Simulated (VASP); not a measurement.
# C on the N site in AlN, part 6 of 18

How easily does C on the N site form in AlN? The host is relaxed first, then a supercell is run with and without the defect. The start is a cell from a database of measured crystal structures.

VASP 6.6.1, plane waves and PAW; the level of theory is named at each step.

So far. Step 6 (Relaxing the atoms): The run ended after 6 ionic steps, 0.024 eV below its first step, once the forces on the free atoms met EDIFFG = -0.03. Step 6 (Relaxing the atoms): Energy at zero smearing: -16.60768 eV.

The database entry behind the starting cell differs from later determinations by our own check (inner coordinate u about 0.002 short), so it need not match the best structure at ambient conditions.

### Step 7. Reference Al

This step: PBE; plane waves and PAW (Al) (VASP 6.6.1).

System of this step: Al. Symmetry: Fm-3m, No. 225, cubic system. The conventional cell has a = 4.050 Å, b = 4.050 Å, c = 4.050 Å, α = 90.00°, β = 90.00°, γ = 90.00°. Al has 12 Al at 2.86 Å nearest.

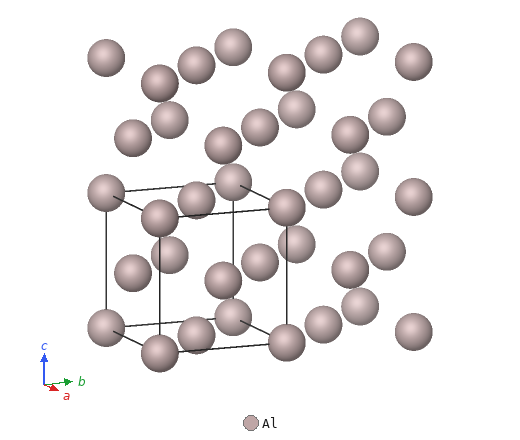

The cell of this step (aluminium light grey). 1×2×2 conventional cells are drawn. Some periodic images of atoms are drawn too.

Al is not exchanged here; its energy serves the host's formation enthalpy.

File INCAR:

```
SYSTEM = Al
PREC = Normal
ENCUT = 400
EDIFF = 1E-05
NELM = 120
ISMEAR = 1
SIGMA = 0.1
LREAL = Auto
ALGO = Fast
GGA = PE
NBANDS = 7
LORBIT = 11
LWAVE = .FALSE.
LCHARG = .FALSE.
IBRION = 2
NSW = 25
ISIF = 3
EDIFFG = -0.02
POTIM = 0.4
```

File POSCAR:

```
Al
1.0
    0.0000000000      2.0250000000      2.0250000000
    2.0250000000      0.0000000000      2.0250000000
    2.0250000000      2.0250000000      0.0000000000
Al
1
Direct
    0.0000000000      0.0000000000      0.0000000000
```

File KPOINTS:

```
Automatic mesh
0
Gamma
11 11 11
0 0 0
```

PAW data sets: Al (PBE family, release 64).

Command:

```console
$ export OMP_NUM_THREADS=5
$ mpirun -np 1 vasp_std
```

The program printed:

```text
[banner, memory and clock lines left out]
running    1 mpi-ranks, on    1 nodes
 distrk:  each k-point on    1 cores,    1 groups
 distr:  one band on    1 cores,    1 groups
 Offloading initialized ...    1 GPUs detected
 POSCAR found type information on POSCAR Al
 POSCAR found :  1 types and       1 ions
 [... a notice as in an earlier step ...]

 LDA part: xc-table for (Slater+PW92), standard interpolation
 POSCAR, INCAR and KPOINTS ok, starting setup
 FFT: planning ... GRIDC
 FFT: planning ... GRID_SOFT
 FFT: planning ... GRID
 WAVECAR not read
 entering main loop
       N       E                     dE             d eps       ncg     rms          rms(c)
DAV:   1    -0.281829786695E+01   -0.28183E+01   -0.73107E+02   854   0.177E+02
DAV:   2    -0.377052372333E+01   -0.95223E+00   -0.94705E+00  1162   0.181E+01
DAV:   3    -0.377561840444E+01   -0.50947E-02   -0.50947E-02  1036   0.135E+00
DAV:   4    -0.377563147108E+01   -0.13067E-04   -0.13066E-04  1211   0.545E-02
DAV:   5    -0.377563152106E+01   -0.49977E-07   -0.50490E-07  1092   0.224E-03    0.129E+00
RMM:   6    -0.376271882559E+01    0.12913E-01   -0.11190E-03   784   0.211E-01    0.756E-01
RMM:   7    -0.375327766157E+01    0.94412E-02   -0.36198E-03   784   0.359E-01    0.122E-01
RMM:   8    -0.375329257806E+01   -0.14916E-04   -0.15960E-04   784   0.863E-02    0.241E-02
RMM:   9    -0.375329484790E+01   -0.22698E-05   -0.24370E-05   779   0.345E-02
   1 F= -.37532948E+01 E0= -.37528365E+01  d E =-.375329E+01
 curvature:   0.00 expect dE= 0.000E+00 dE for cont linesearch  0.000E+00
 trial: gam= 0.00000 g(F)=  0.117E-64 g(S)=  0.370E-03 ort = 0.000E+00 (trialstep = 0.100E+01)
 search vector abs. value=  0.370E-03
 bond charge predicted
       N       E                     dE             d eps       ncg     rms          rms(c)
DAV:   1    -0.375350685003E+01   -0.21427E-03   -0.22038E-03  1064   0.214E-01    0.443E-02
RMM:   2    -0.375349791459E+01    0.89354E-05   -0.10461E-05   531   0.271E-02
   2 F= -.37534979E+01 E0= -.37530484E+01  d E =-.203067E-03
 trial-energy change:   -0.000203  1 .order   -0.000204   -0.000370   -0.000039
 step:   1.1175(harm=  1.1175)  dis= 0.00000  next Energy=    -3.753502 (dE=-0.207E-03)
 reached required accuracy - stopping structural energy minimisation
```

It took 61 s on 1 × NVIDIA H100 80GB HBM3, 81559 MiB with 1 MPI rank of AMD EPYC 7R13 (Zen 3), card shared with another run, shared host; peak memory 1.6 GiB.

From OUTCAR (step 7):

```text
   k-points           NKPTS =     56   k-points in BZ     NKDIM =     56   number of bands    NBANDS=      7

   ENCUT  =  400.0 eV  29.40 Ry    5.42 a.u.   4.67  4.67  4.67*2*pi/ulx,y,z

   NELECT =       3.0000    total number of electrons

 E-fermi :   8.0164

 k-point     1 :       0.0000    0.0000    0.0000
  band No.  band energies     occupation
      1      -3.1340      2.00000
      2      20.6237      0.00000
      3      20.6237      0.00000
      4      20.6237      0.00000
      5      22.1142      0.00000
      6      22.1142      0.00000
    ...

  Total       -0.0059451     -0.0059451     -0.0059451      0.0000000      0.0000000      0.0000000
  in kB       -0.5773113     -0.5773113     -0.5773113      0.0000000      0.0000000      0.0000000
  external PRESSURE =      -0.5773113 kB  Pullay stress =       0.0000000 kB

 POSITION                                       TOTAL-FORCE (eV/Angst)
 -----------------------------------------------------------------------------------
     -0.00000      0.00000      0.00000         0.000000     -0.000000      0.000000
 -----------------------------------------------------------------------------------
    total drift:                               -0.000000     -0.000000     -0.000000

  FREE ENERGIE OF THE ION-ELECTRON SYSTEM (eV)
  ---------------------------------------------------
  free  energy   TOTEN  =        -3.7534979146 eV

  energy  without entropy=       -3.7521492686  energy(sigma->0) =       -3.75304837

[... 1 part as in an earlier step ...]

[... 15 further parts left out ...]
```

CONTCAR:

```
Al
    1.000000000000000
    -0.0000000000000000    2.0205827658967133    2.0205827658967133
     2.0205827658967133   -0.0000000000000000    2.0205827658967133
     2.0205827658967133    2.0205827658967133   -0.0000000000000000
  Al
     1
Direct
     0.0000000000000000    0.0000000000000000    0.0000000000000000
```

This run has no spin polarisation. Its electron count is odd, so without a moment it is a metal by construction. The k-mesh is coarse for a metal.

The steps of the relaxation:

| step | energy less that of the first step (eV) | largest force (eV/Å) | pressure (GPa) | volume (Å³) |
| --- | --- | --- | --- | --- |
| 1 | 0.0000 | 0.0000 | -0.55 | 16.61 |
| 2 | -0.0002 | 0.0000 | -0.06 | 16.50 |

| conventional cell, symmetrised | before | after | change |
| --- | --- | --- | --- |
| a (Å) | 4.050 | 4.041 | -0.2 % |
| b (Å) | 4.050 | 4.041 | -0.2 % |
| c (Å) | 4.050 | 4.041 | -0.2 % |
| volume (Å³/atom) | 16.61 | 16.50 | -0.7 % |

The relaxed structure:

```xyz
1
Lattice="0.0000 2.0206 2.0206 2.0206 0.0000 2.0206 2.0206 2.0206 0.0000" Properties=species:S:1:pos:R:3 pbc="T T T"
Al    0.0000    0.0000    0.0000
```

This step gave:

```
electronic cycles       : 11
electrons               : 3
free energy (TOTEN)     : -3.753 eV
energy at zero smearing : -3.753 eV
Fermi energy            : 8.016 eV
metallic                : yes
```

The run ended after 2 ionic steps, 0.000 eV below its first step, once forces and stress met EDIFFG = -0.02.

Energy at zero smearing: -3.75305 eV.

### Step 8. Relaxing the defect

This step: PBE; plane waves and PAW (Al, C, N) (VASP 6.6.1).

System of this step: Al36CN35. The cell holds 72 atoms: 36 Al, 1 C and 35 N. Its edges and angles: a = 9.384 Å, b = 9.384 Å, c = 10.036 Å, α = 90.0°, β = 90.0°, γ = 120.0°. It derives from AlN. Nearest the centre at fractional (0.222, 0.111, 0.440): C37 at 0.07 Å, Al23 at 1.87 Å, Al1 at 1.89 Å, Al25 at 1.94 Å, Al19 at 1.94 Å, N55 at 3.05 Å, N56 at 3.06 Å, N61 at 3.06 Å. The cell carries charge −1.

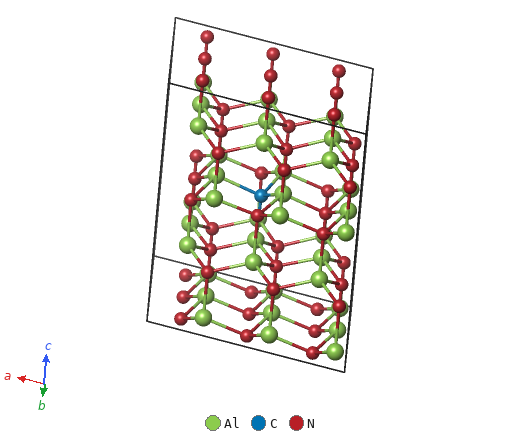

The cell of this step (aluminium green, carbon blue, nitrogen red). Some periodic images of atoms are drawn too.

Atoms within 3.3 Å of the defect's centre start slightly displaced, with symmetry off, so that a distortion can develop. The atoms relax at the host's fixed cell.

This cell carries charge -1, set by NELECT and balanced by a uniform background.

File INCAR:

```
SYSTEM = Al36CN35
PREC = Normal
ENCUT = 400
EDIFF = 1E-05
NELM = 120
ISMEAR = 0
SIGMA = 0.05
LREAL = Auto
ALGO = Fast
GGA = PE
NELECT = 288
NBANDS = 194
LORBIT = 11
LWAVE = True
LCHARG = .TRUE.
IBRION = 2
NSW = 50
ISIF = 2
EDIFFG = -0.03
POTIM = 0.4
MAXMIX = 40
ISYM = 0
```

File POSCAR:

```
Al36CN35
1.0
    9.3838524717      0.0000000000      0.0000000000
   -4.6919262360      8.1266546259      0.0000000000
    0.0000000000      0.0000000000     10.0357198528
Al C N
36 1 35
Direct
    0.2223803400      0.1106234400      0.2515792600
    0.2215688600      0.1091336600      0.7507457500
    0.2222222200      0.4444444400      0.2496648300
    0.2222222200      0.4444444400      0.7496648300
    0.2222222200      0.7777777800      0.2496648300
    0.2222222200      0.7777777800      0.7496648300
    0.5555555600      0.1111111100      0.2496648300
    0.5555555600      0.1111111100      0.7496648300
    0.5555555600      0.4444444400      0.2496648300
    0.5555555600      0.4444444400      0.7496648300
    0.5555555600      0.7777777800      0.2496648300
    0.5555555600      0.7777777800      0.7496648300
    0.8888888900      0.1111111100      0.2496648300
    0.8888888900      0.1111111100      0.7496648300
    0.8888888900      0.4444444400      0.2496648300
    0.8888888900      0.4444444400      0.7496648300
    0.8888888900      0.7777777800      0.2496648300
    0.8888888900      0.7777777800      0.7496648300
    0.1077215500      0.2236808400      0.5009498300
    0.1111111100      0.2222222200      0.9996648300
    0.1111111100      0.5555555600      0.4996648300
    0.1111111100      0.5555555600      0.9996648300
    0.1186105400      0.8937630800      0.5015581200
    0.1111111100      0.8888888900      0.9996648300
    0.4465135700      0.2199411800      0.5051114000
    0.4444444400      0.2222222200      0.9996648300
    0.4444444400      0.5555555600      0.4996648300
    0.4444444400      0.5555555600      0.9996648300
    0.4444444400      0.8888888900      0.4996648300
    0.4444444400      0.8888888900      0.9996648300
    0.7777777800      0.2222222200      0.4996648300
    0.7777777800      0.2222222200      0.9996648300
    0.7777777800      0.5555555600      0.4996648300
    0.7777777800      0.5555555600      0.9996648300
    0.7777777800      0.8888888900      0.4996648300
    0.7777777800      0.8888888900      0.9996648300
    0.2157417200      0.1125374200      0.4385964600
    0.2222222200      0.1111111100      0.9403351700
    0.2230416900      0.4416448800      0.4445829500
    0.2222222200      0.4444444400      0.9403351700
    0.2262981100      0.7808937400      0.4405611500
    0.2222222200      0.7777777800      0.9403351700
    0.5514841200      0.1120652000      0.4386356000
    0.5555555600      0.1111111100      0.9403351700
    0.5591431900      0.4493263700      0.4402935800
    0.5555555600      0.4444444400      0.9403351700
    0.5555555600      0.7777777800      0.4403351700
    0.5555555600      0.7777777800      0.9403351700
    0.8892475800      0.1097861600      0.4346505700
    0.8888888900      0.1111111100      0.9403351700
    0.8888888900      0.4444444400      0.4403351700
    0.8888888900      0.4444444400      0.9403351700
    0.8896543900      0.7773862100      0.4367906800
    0.8888888900      0.7777777800      0.9403351700
    0.1089808000      0.2213504400      0.1957652100
    0.1111117800      0.2225419800      0.6858898300
    0.1111111100      0.5555555600      0.1903351700
    0.1111111100      0.5555555600      0.6903351700
    0.1127905500      0.8883270600      0.1859292500
    0.1108288300      0.8817458800      0.6896179300
    0.4418657000      0.2183724500      0.1921680000
    0.4429976300      0.2206095000      0.6918891500
    0.4444444400      0.5555555600      0.1903351700
    0.4444444400      0.5555555600      0.6903351700
    0.4444444400      0.8888888900      0.1903351700
    0.4444444400      0.8888888900      0.6903351700
    0.7777777800      0.2222222200      0.1903351700
    0.7777777800      0.2222222200      0.6903351700
    0.7777777800      0.5555555600      0.1903351700
    0.7777777800      0.5555555600      0.6903351700
    0.7777777800      0.8888888900      0.1903351700
    0.7777777800      0.8888888900      0.6903351700
```

File KPOINTS:

```
Automatic mesh
0
Gamma
2 2 1
0 0 0
```

The projector-augmented-wave data sets are Al, C and N (PBE family, release 64).

The program printed:

```text
[banner, memory and clock lines left out]
running    1 mpi-ranks, on    1 nodes
 distrk:  each k-point on    1 cores,    1 groups
 distr:  one band on    1 cores,    1 groups
 Offloading initialized ...    1 GPUs detected
 POSCAR found type information on POSCAR AlC N
 POSCAR found :  3 types and      72 ions
 LDA part: xc-table for (Slater+PW92), standard interpolation
 POSCAR, INCAR and KPOINTS ok, starting setup
 FFT: planning ... GRIDC
 FFT: planning ... GRID_SOFT
 FFT: planning ... GRID
 WAVECAR not read
 entering main loop
       N       E                     dE             d eps       ncg     rms          rms(c)
DAV:   1     0.104457875993E+04    0.10446E+04   -0.11462E+05  1552   0.109E+03
DAV:   2    -0.497396641264E+03   -0.15420E+04   -0.14822E+04  1928   0.242E+02
DAV:   3    -0.608964751308E+03   -0.11157E+03   -0.11075E+03  1872   0.692E+01
DAV:   4    -0.610564613109E+03   -0.15999E+01   -0.15948E+01  1832   0.904E+00
DAV:   5    -0.610598202229E+03   -0.33589E-01   -0.33564E-01  1856   0.125E+00BRMIX: very serious problems
 the old and the new charge density differ
 old charge density:   287.00000 new  288.00000
    0.511E+01
RMM:   6    -0.522773244573E+03    0.87825E+02   -0.32227E+02  1552   0.299E+01    0.175E+01
RMM:   7    -0.524862962856E+03   -0.20897E+01   -0.39206E+01  1552   0.120E+01    0.127E+01
RMM:   8    -0.524708010705E+03    0.15495E+00   -0.32193E+00  1552   0.420E+00    0.177E+00
RMM:   9    -0.524671693816E+03    0.36317E-01   -0.59317E-01  1552   0.141E+00    0.131E+00
RMM:  10    -0.524677658756E+03   -0.59649E-02   -0.15920E-01  1598   0.681E-01    0.102E+00
RMM:  11    -0.524680424539E+03   -0.27658E-02   -0.29981E-02  1603   0.272E-01    0.105E+00
RMM:  12    -0.524746365983E+03   -0.65941E-01   -0.42487E-01  1687   0.105E+00    0.163E+00
RMM:  13    -0.524726049613E+03    0.20316E-01   -0.21934E-02  1552   0.346E-01    0.145E+00
RMM:  14    -0.524710060259E+03    0.15989E-01   -0.12673E-02  1552   0.199E-01    0.121E+00
RMM:  15    -0.524700800376E+03    0.92599E-02   -0.83654E-03  1552   0.154E-01    0.981E-01
RMM:  16    -0.524692168410E+03    0.86320E-02   -0.13139E-02  1563   0.187E-01    0.640E-01
RMM:  17    -0.524688935226E+03    0.32332E-02   -0.71388E-03  1552   0.141E-01    0.404E-01
RMM:  18    -0.524688223601E+03    0.71162E-03   -0.11808E-03  1552   0.643E-02    0.325E-01
RMM:  19    -0.524687238614E+03    0.98499E-03   -0.29740E-03  1564   0.862E-02    0.152E-01
RMM:  20    -0.524687377124E+03   -0.13851E-03   -0.65095E-03  1676   0.129E-01    0.180E-01
RMM:  21    -0.524687376891E+03    0.23255E-06   -0.29969E-04  1552   0.415E-02    0.159E-01
RMM:  22    -0.524687071242E+03    0.30565E-03   -0.62167E-04  1561   0.414E-02    0.477E-02
RMM:  23    -0.524687050743E+03    0.20499E-04   -0.22020E-04  1533   0.259E-02    0.145E-02
RMM:  24    -0.524687046946E+03    0.37972E-05   -0.14768E-05   991   0.786E-03
   1 F= -.52468705E+03 E0= -.52468705E+03  d E =-.524687E+03
 curvature:   0.00 expect dE= 0.000E+00 dE for cont linesearch  0.000E+00
 trial: gam= 0.00000 g(F)=  0.177E+01 g(S)=  0.000E+00 ort = 0.000E+00 (trialstep = 0.100E+01)
 search vector abs. value=  0.177E+01
 bond charge predicted
       N       E                     dE             d eps       ncg     rms          rms(c)
DAV:   1    -0.525333804224E+03   -0.64675E+00   -0.17987E+02  1560   0.309E+01    0.273E+00
RMM:   2    -0.528326887027E+03   -0.29931E+01   -0.19967E+01  1552   0.791E+00    0.126E+01
RMM:   3    -0.525459863468E+03    0.28670E+01   -0.81657E+00  1552   0.535E+00    0.417E+00
RMM:   4    -0.525311662319E+03    0.14820E+00   -0.25385E+00  1552   0.288E+00    0.158E+00
RMM:   5    -0.525307659378E+03    0.40029E-02   -0.80178E-01  1564   0.150E+00    0.334E+00
RMM:   6    -0.525390103630E+03   -0.82444E-01   -0.22299E-01  1552   0.856E-01    0.376E+00
RMM:   7    -0.525363726393E+03    0.26377E-01   -0.18320E+00  2006   0.218E+00    0.239E+00
RMM:   8    -0.525347176096E+03    0.16550E-01   -0.23138E-02  1552   0.352E-01    0.241E+00
RMM:   9    -0.525274255141E+03    0.72921E-01   -0.17598E-01  1564   0.693E-01    0.878E-01
RMM:  10    -0.525271590480E+03    0.26647E-02   -0.29891E-02  1552   0.337E-01    0.499E-01
RMM:  11    -0.525272268950E+03   -0.67847E-03   -0.24227E-03  1552   0.964E-02    0.434E-01
RMM:  12    -0.525272687340E+03   -0.41839E-03   -0.74272E-04  1560   0.431E-02    0.389E-01
RMM:  13    -0.525270404366E+03    0.22830E-02   -0.62982E-03  1659   0.127E-01    0.119E-01
RMM:  14    -0.525270245035E+03    0.15933E-03   -0.15676E-03  1552   0.700E-02    0.502E-02
RMM:  15    -0.525270236139E+03    0.88967E-05   -0.17503E-04  1554   0.256E-02    0.281E-02
RMM:  16    -0.525270234224E+03    0.19141E-05   -0.14110E-04  1410   0.181E-02    0.145E-02
RMM:  17    -0.525270230833E+03    0.33920E-05   -0.14754E-05   998   0.769E-03
   2 F= -.52527023E+03 E0= -.52527023E+03  d E =-.583184E+00
[... from here on, the cycles between the ionic steps are left out ...]
   3 F= -.52535122E+03 E0= -.52535122E+03  d E =-.664178E+00
   4 F= -.52541952E+03 E0= -.52541952E+03  d E =-.682960E-01
   5 F= -.52542064E+03 E0= -.52542064E+03  d E =-.694145E-01
   6 F= -.52543871E+03 E0= -.52543871E+03  d E =-.180701E-01
   7 F= -.52544240E+03 E0= -.52544240E+03  d E =-.217605E-01
   8 F= -.52545015E+03 E0= -.52545015E+03  d E =-.774536E-02
   9 F= -.52545031E+03 E0= -.52545031E+03  d E =-.790684E-02
  10 F= -.52545331E+03 E0= -.52545331E+03  d E =-.300634E-02
  11 F= -.52545344E+03 E0= -.52545344E+03  d E =-.313779E-02
 curvature:  -1.05 expect dE=-0.131E-02 dE for cont linesearch -0.406E-06
 trial: gam= 0.28885 g(F)=  0.125E-02 g(S)=  0.000E+00 ort = 0.490E-04 (trialstep = 0.120E+01)
 search vector abs. value=  0.179E-02
 bond charge predicted
       N       E                     dE             d eps       ncg     rms          rms(c)
DAV:   1    -0.525454176770E+03   -0.73878E-03   -0.17093E-01  1632   0.100E+00    0.726E-02
RMM:   2    -0.525454336007E+03   -0.15924E-03   -0.27263E-03  1552   0.114E-01    0.470E-02
RMM:   3    -0.525454324847E+03    0.11161E-04   -0.31239E-04  1552   0.400E-02    0.398E-02
RMM:   4    -0.525454319364E+03    0.54830E-05   -0.12224E-04  1551   0.212E-02    0.363E-02
RMM:   5    -0.525454313972E+03    0.53912E-05   -0.30201E-05  1122   0.111E-02
  12 F= -.52545431E+03 E0= -.52545431E+03  d E =-.869607E-03
 trial-energy change:   -0.000870  1 .order   -0.000831   -0.001518   -0.000144
 step:   1.3293(harm=  1.3293)  dis= 0.00224  next Energy=  -525.454283 (dE=-0.839E-03)
 reached required accuracy - stopping structural energy minimisation
 writing wavefunctions
```

Run time: 13 min. Hardware: 1 × NVIDIA H100 80GB HBM3, 81559 MiB with 1 MPI rank; peak memory 2 GiB.

(Continued in part 7 of 18.)

[Lines on the potential files, build, host, timing and source positions are cut from VASP's logs without a mark.]

[Logs are printed without paths, hosts, clocks, repeated set-up lines and the standing remarks that a program may print on its own settings, such as how far it seeks lower states.]

[Hosts, paths, dates, database ids (printed as entryN), source tags and the programs' standing remarks are cut or masked in the printed files.]

[Runs that stopped without an error message from VASP are left out.]

[In band tables of VASP the shares of atoms and orbitals are scaled to a sum of 1 inside the atoms' spheres.]
